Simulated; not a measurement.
## C₂H₃BMg: single-point calculation

C₂H₃BMg, computed with RKS r2SCAN-D4/def2-TZVPP.

The geometry comes from this level: PBE0-D4/def2-TZVP.

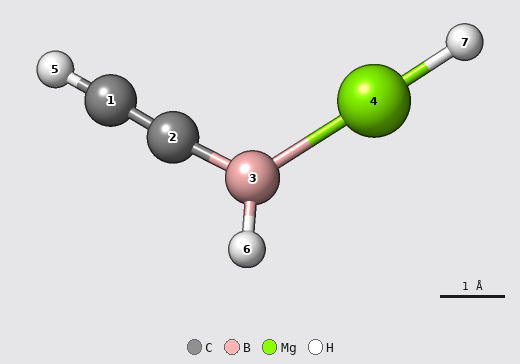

**Figure 1.** The input geometry (ball-and-stick view, seen at a tilt; atoms are numbered from 1 in the order of the input). Sticks mark near contacts. Bond lengths as drawn: B–C 1.49 Å, B–H 1.20 Å, B–Mg 2.28 Å, C–C 1.22 Å, C–H 1.07 Å and H–Mg 1.71 Å.

## The input
```yaml
crystal:
  periodic: [false, false, false]
  atoms:
    - {symbol: C, position_ang: [-2.112917, -0.407113, 0.038516]}
    - {symbol: C, position_ang: [-0.950755, -0.342145, 0.389699]}
    - {symbol: B, position_ang: [0.496588, -0.224694, 0.741462]}
    - {symbol: Mg, position_ang: [1.917439, 0.692322, -0.791285]}
    - {symbol: H, position_ang: [-3.136417, -0.473107, -0.250204]}
    - {symbol: H, position_ang: [0.817739, -0.628046, 1.825312]}
    - {symbol: H, position_ang: [2.968324, 1.382784, -1.953500]}
basis:
  gaussian: {orbitals: def2-TZVPP}
hamiltonian: {xc: r2scan, dispersion: d4}
```

Run on 2 threads of AMD EPYC, 23 GiB of memory available, shared host.

Launched with:
```bash
dft run in.yaml --threads 2 --pin off --events-out ev --progress --plain --max-ram 4352MiB
```

## Output
```
Functional definition: r2SCAN
  name "r2SCAN"
  cite "Furness, Kaplan, Ning, Perdew & Sun, J. Phys. Chem. Lett. 11, 8208 (2020) doi:10.1021/acs.jpclett.0c02405"
  cite "Furness, Kaplan, Ning, Perdew & Sun, J. Phys. Chem. Lett. 11, 9248 (2020) doi:10.1021/acs.jpclett.0c03077"
  parent r2scan
  parameter k0 = 0.174
  parameter k1 = 0.065
  parameter a1 = 4.9479
  exchange = r2scan_x(k0 = k0, k1 = k1, a1 = a1)
  correlation = r2scan_c
994 factors; their error is unknown
mean field evaluation 1: about -8230.4696 eV, gradient 5.3e1 eV
mean field evaluation 2: about -8205.1014 eV, gradient 9.9e1 eV
mean field evaluation 4: about -8236.4239 eV, gradient 2.8e1 eV
mean field evaluation 8: about -8238.5510 eV, gradient 5.1e-2 eV
mean field evaluation 16: about -8238.5390 eV, gradient 3.2e-5 eV
mean field -8238.53897348 eV, -302.7607229930 hartree, gradient 3.2e-5 eV, S^2 0.000000; 0 other end points of the search recorded, 0 dependent functions left out
reference -8238.53899033 eV, -302.7607236124 hartree; 16, 16 occupied and 151, 151 virtual orbitals, 994 factors
Total energy: -8238.56638025 eV, -302.7617301735 hartree
```

## Results in brief

```tsv
quantity	value
outcome	converged
total energy	−8238.5664 eV
mean-field energy	−8238.5390 eV
dispersion energy	−0.0274 eV
SCF solution under orbital rotations	stable
wall time	2.3 s (CPU time 4.2 s)
peak memory	0.2 GiB
```
